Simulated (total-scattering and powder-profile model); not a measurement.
# How far must one measure? G(r) of Cr₂CdSe₄ and the range of Q

Cr₂CdSe₄ in the cubic space group Fd3̄m; a = 10.740 Å. G(r) was computed from the structure for neutrons, with the data cut at Q = 8, 25 and 35 Å⁻¹.

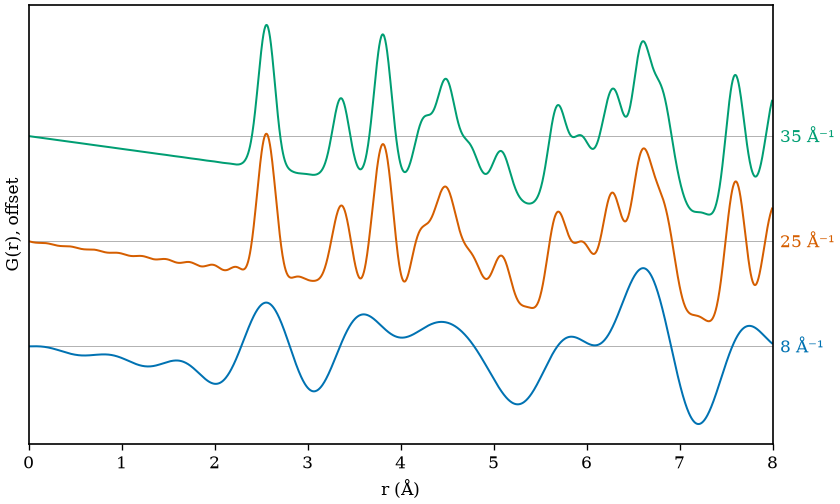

Two distances can be told apart only if they differ by about π/Q_max, which is 0.39 Å at 8 Å⁻¹ and 0.09 Å at 35 Å⁻¹. Thermal motion sets another limit: the pairs at the first distance alone give a peak about 0.21 Å wide, however far the data go. The cut also leaves ripples around every peak, with a period of about 2π/Q_max, 0.79 Å in the lowest curve. They are no distances, though they look like small peaks.
